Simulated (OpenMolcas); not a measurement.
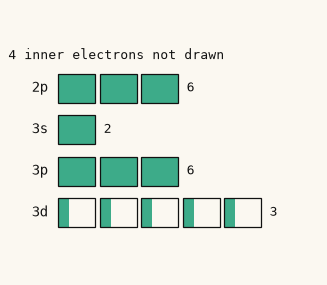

Figure 1. The outer shells of the leading configuration of the lowest level: a box for each of the 2l + 1 orbitals, shaded by the share of the shell that is filled, with the electron count at the right.

**Multiconfigurational calculation: Mn⁴⁺ (part 1 of 2)**

Mn⁴⁺, among 6 point charges of −2 e at 2 Å, octahedron (Oh), whose field is part of the energies. Computed at this level: state-averaged CASSCF, active space 3 electrons in the shell 3d, basis ANO-RCC-VDZP, DKH2 scalar Hamiltonian, spin-orbit coupling by RASSI with atomic mean-field integrals (OpenMolcas).

## Results in brief

- outcome: converged
- energy of the lowest spin-free term: −1166.26815 hartree
- energy of the lowest spin-orbit level: −1166.26877 hartree
- largest spread among components of a term: 0.0 cm⁻¹
- hardware: 1 thread of Arm Neoverse V2, 24 GiB of memory available, shared host
- wall time: 9.5 s

## Remarks

Without dynamic correlation the splittings between terms come out too large, often by 20 to 50 %. Caveats: point charges lack covalency, field too small at true ligand charges.

## The input
```
&GATEWAY
Coord
1

Mn 0.0 0.0 0.0
Basis=ANO-RCC-VDZP
Group=XYZ
NoMove
AngMom=0.0 0.0 0.0
AMFI
XField
3 Angstrom 0
2.000000 0.000000 0.000000 -2.000000
0.000000 2.000000 0.000000 -2.000000
0.000000 0.000000 2.000000 -2.000000
&SEWARD
&RASSCF
FileOrb=start.orb
Symmetry=1
Spin=4
nActEl=3 0 0
Inactive=3 6
Ras2=5 0
CIRoot=10 10 1
SDav=10
CIMx=300
Iter=120 100
PrWF=0.3
OrbListing=Nothing
MaxOrb=0
>>> COPY $Project.JobIph JOB001
&RASSCF
FileOrb=start.orb
Symmetry=1
Spin=2
nActEl=3 0 0
Inactive=3 6
Ras2=5 0
CIRoot=40 40 1
SDav=40
CIMx=300
Iter=120 100
PrWF=0.3
OrbListing=Nothing
MaxOrb=0
>>> COPY $Project.JobIph JOB002
&RASSI
NrOfJobIphs=2 10 40
1 2 3 4 5 6 7 8 9 10
1 2 3 4 5 6 7 8 9 10 11 12 13 14 15 16 17 18 19 20 21 22 23 24 25 26 27
28 29 30 31 32 33 34 35 36 37 38 39 40
IphNames
JOB001
JOB002
EJob
SpinOrbit
DIPRint=1.0
SOCoupling=1000.0
Subsets=2
Property=9
'ANGMOM' 1 'ANGMOM' 2 'ANGMOM' 3 'MLTPL  1' 1 'MLTPL  1' 2 'MLTPL  1' 3
'AMFI' 1 'AMFI' 2 'AMFI' 3
SOProperty=3
'ANGMOM' 1 'ANGMOM' 2 'ANGMOM' 3
```

The file start.orb holds starting orbitals from an earlier step. A driver script formed the levels outside the program, from RASSI's spin-orbit matrix and the active-space energies, averaged over the components of each term or state.

Command:
```bash
OMP_NUM_THREADS=1 MOLCAS_MEM=1689 MOLCAS_PROJECT=a pymolcas a.inp > a.log  # once for each step of the input, in one work folder
```

## The program's output (extracts)
```
--- SEWARD ---
Basis set label: MN.ANO-RCC...5S4P2D1F.

      Electronic valence basis set:
      ------------------
      Associated Effective Charge  25.000000 au
      Associated Actual Charge     25.000000 au
      Nuclear Model: Point charge

      Shell  nPrim  nBasis  Cartesian Spherical Contaminant
         s      21       5        X
         p      15       4        X
         d      10       2                 X
         f       6       1                 X
                  Relativistic Douglas-Kroll-Hess integrals:
                    - DKH order of Hamiltonian: 2
                    - DKH order of Properties : 0
                  Atomic mean-field integrals
--- RASSCF ---
Wave function specifications:
      -----------------------------

      Number of closed shell electrons          18
      Number of electrons in active shells       3
      Max number of holes in RAS1 space          0
      Max nr of electrons in RAS3 space          0
      Number of inactive orbitals                9
      Number of active orbitals                  5
      Number of secondary orbitals              20
      Spin quantum number                      1.5
      State symmetry                             1
Orbital specifications:
      -----------------------

      Symmetry species                           1   2
                                                ag  au
      Frozen orbitals                            0   0
      Inactive orbitals                          3   6
      Active orbitals                            5   0
      RAS1 orbitals                              0   0
      RAS2 orbitals                              5   0
      RAS3 orbitals                              0   0
      Secondary orbitals                         7  13
      Deleted orbitals                           0   0
      Number of basis functions                 15  19
      Number of CSFs                            10
      Number of root(s) required                10
      Iter CI   SX   CI       RASSCF       Energy    max ROT     max BLB   max BLB  Level Ln srch  Step   QN
          iter iter root      energy       change     param      element    value   shift minimum  type update
 Nr of preliminary CI iterations:   1
      Total energies have been shifted. Add                -1000.00 au
        1   1    5    0  -165.81878895    0.00E+00  -2.39E-01*   5  11 2 -5.90E-01*  0.00   0.00    SX    NO
        2   1    5    0  -166.21147650   -3.93E-01*  3.96E-02    6  12 2  2.09E-01*  0.02   0.00    SX    NO
        3   1    4    0  -166.22476396   -1.33E-02* -2.62E-02    6  12 2 -4.12E-02*  0.00   0.00    SX    NO
        4   1    4    0  -166.22651061   -1.75E-03*  1.13E-02    6  12 2  2.23E-02*  0.00   0.00    SX    NO
        5   1    4    0  -166.22684783   -3.37E-04*  3.57E-03    6  12 2 -9.75E-03*  0.00   0.68    QN   YES
        6   1    3    0  -166.22693973   -9.19E-05*  8.74E-05    6  12 2 -1.36E-04*  0.00   1.02    QN   YES
        7   1    2    0  -166.22693977   -4.00E-08*  7.43E-07    5  11 2  3.89E-06   0.00   1.00    QN   YES
        8   1    2    0  -166.22693977   -7.50E-12  -5.90E-08    6  12 2  2.44E-07   0.00   2.50    QN   YES
      Convergence after  8 iterations
        9   1    2    0  -166.22693977   -1.82E-12  -5.90E-08    6  16 2  9.19E-09   0.00   2.50    QN   YES
      Natural orbitals and occupation numbers for root  1
      sym 1:   0.000000   1.000000   1.000000   1.000000  -0.000000
      Natural orbitals and occupation numbers for root  2
      sym 1:   1.000000   0.230352   0.769648   0.769648   0.230352
      Natural orbitals and occupation numbers for root  3
      sym 1:   0.781062   0.781062   1.000000   0.218938   0.218938
::    RASSCF root number  1 Total energy:  -1166.26814634
::    RASSCF root number  2 Total energy:  -1166.25664183
::    RASSCF root number  3 Total energy:  -1166.25664183
::    RASSCF root number  4 Total energy:  -1166.25664183
::    RASSCF root number  5 Total energy:  -1166.24763396
::    RASSCF root number  6 Total energy:  -1166.24763396
::    RASSCF root number  7 Total energy:  -1166.24763396
::    RASSCF root number  8 Total energy:  -1166.16280801
::    RASSCF root number  9 Total energy:  -1166.16280801
::    RASSCF root number 10 Total energy:  -1166.16280801
--- RASSCF ---
Wave function specifications:
      -----------------------------

      Number of closed shell electrons          18
      Number of electrons in active shells       3
      Max number of holes in RAS1 space          0
      Max nr of electrons in RAS3 space          0
      Number of inactive orbitals                9
      Number of active orbitals                  5
      Number of secondary orbitals              20
      Spin quantum number                      0.5
      State symmetry                             1
Orbital specifications:
      -----------------------

      Symmetry species                           1   2
                                                ag  au
      Frozen orbitals                            0   0
      Inactive orbitals                          3   6
      Active orbitals                            5   0
      RAS1 orbitals                              0   0
      RAS2 orbitals                              5   0
      RAS3 orbitals                              0   0
      Secondary orbitals                         7  13
      Deleted orbitals                           0   0
      Number of basis functions                 15  19
      Number of CSFs                            40
      Number of root(s) required                40
      Iter CI   SX   CI       RASSCF       Energy    max ROT     max BLB   max BLB  Level Ln srch  Step   QN
          iter iter root      energy       change     param      element    value   shift minimum  type update
 Nr of preliminary CI iterations:   1
      Total energies have been shifted. Add                -1000.00 au
        1   1    3    0  -166.09347772    0.00E+00   1.56E-02    5  12 1 -1.21E-02*  0.00   0.00    SX    NO
        2   1    4    0  -166.09413423   -6.57E-04* -4.83E-03    6  10 2 -1.17E-02*  0.00   0.00    SX    NO
        3   1    4    0  -166.09421076   -7.65E-05* -2.30E-03    6  10 2  4.50E-03*  0.00   0.00    SX    NO
        4   1    4    0  -166.09422562   -1.49E-05*  1.02E-03    6  10 2 -2.06E-03*  0.00   0.00    SX    NO
        5   1    4    0  -166.09422860   -2.98E-06*  3.15E-04    6  10 2  9.17E-04*  0.00   0.69    QN   YES
        6   1    2    0  -166.09422935   -7.43E-07* -2.50E-07    6  10 2  1.08E-06   0.00   1.00    QN   YES
        7   1    1    0  -166.09422935   -3.64E-12   1.09E-10    6   7 2  2.50E-08   0.00   1.00    QN   YES
      Convergence after  7 iterations
        8   1    1    0  -166.09422935    6.82E-13   1.09E-10    6   7 2  2.51E-08   0.00   1.00    QN   YES
      Natural orbitals and occupation numbers for root  1
      sym 1:   0.899506   0.797254   0.191179   0.907954   0.204107
      Natural orbitals and occupation numbers for root  2
      sym 1:   0.836970   0.939222   0.204107   0.828522   0.191179
      Natural orbitals and occupation numbers for root  3
      sym 1:   0.730531   0.827895   0.174150   0.827950   0.439475
::    RASSCF root number  1 Total energy:  -1166.16726000
::    RASSCF root number  2 Total energy:  -1166.16726000
::    RASSCF root number  3 Total energy:  -1166.16568424
::    RASSCF root number  4 Total energy:  -1166.16568424
::    RASSCF root number  5 Total energy:  -1166.16568424
::    RASSCF root number  6 Total energy:  -1166.16409154
::    RASSCF root number  7 Total energy:  -1166.15965184
::    RASSCF root number  8 Total energy:  -1166.15965184
::    RASSCF root number  9 Total energy:  -1166.15965184
::    RASSCF root number 10 Total energy:  -1166.13775868
::    RASSCF root number 11 Total energy:  -1166.13775868
::    RASSCF root number 12 Total energy:  -1166.13775868
::    RASSCF root number 13 Total energy:  -1166.13559299
::    RASSCF root number 14 Total energy:  -1166.13559299
::    RASSCF root number 15 Total energy:  -1166.13559299
::    RASSCF root number 16 Total energy:  -1166.12999442
::    RASSCF root number 17 Total energy:  -1166.12999442
::    RASSCF root number 18 Total energy:  -1166.12751908
::    RASSCF root number 19 Total energy:  -1166.12751908
::    RASSCF root number 20 Total energy:  -1166.12751908
::    RASSCF root number 21 Total energy:  -1166.12577612
::    RASSCF root number 22 Total energy:  -1166.12577612
::    RASSCF root number 23 Total energy:  -1166.12577612
::    RASSCF root number 24 Total energy:  -1166.11755981
::    RASSCF root number 25 Total energy:  -1166.11755981
::    RASSCF root number 26 Total energy:  -1166.11755981
::    RASSCF root number 27 Total energy:  -1166.11264048
::    RASSCF root number 28 Total energy:  -1166.11264048
::    RASSCF root number 29 Total energy:  -1166.04347438
::    RASSCF root number 30 Total energy:  -1166.04169133
```

(Continued in part 2.)
